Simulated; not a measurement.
# SbO₂: crystal structure

SbO₂ (space group C2/c, No. 15), a = 12.069 Å, b = 4.870 Å, c = 5.407 Å and β = 104.7°. This is the relaxed structure, by PBEsol.

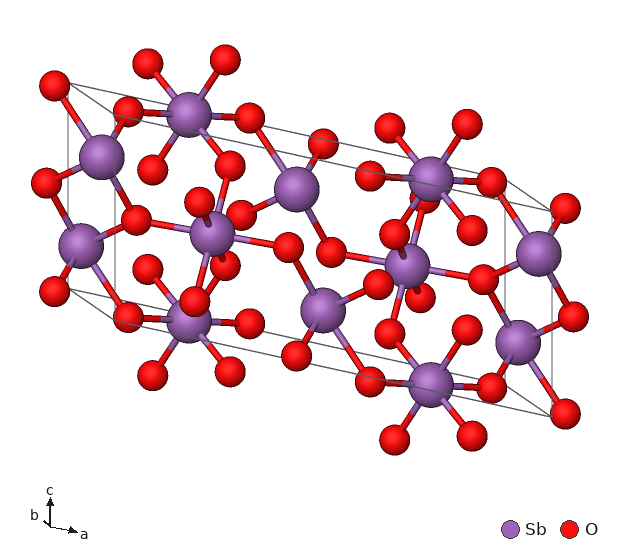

Thin lines mark the conventional cell. Atoms beyond the cell are drawn where they complete the neighbours of those inside.

Of the 8 Sb atoms in the cell, 4 have four O neighbours, two at 2.05 Å and two at 2.21 Å. The other 4 have six O neighbours, 1.99–2.01 Å away, at the corners of an octahedron. The bonds link all atoms into one three-dimensional net.

With 8 formula units in a cell of 307.4 Å³ the density is 6.65 g/cm³. The structure is taken as given: this run doesn't tell whether it is the form that the compound takes at room conditions.

Run time: 2.8 min on 1 thread of Arm Neoverse V1, shared host (cell relaxation, PBEsol, SbO2, 12 atoms, k-mesh 6×6×5, cutoff 420 eV).
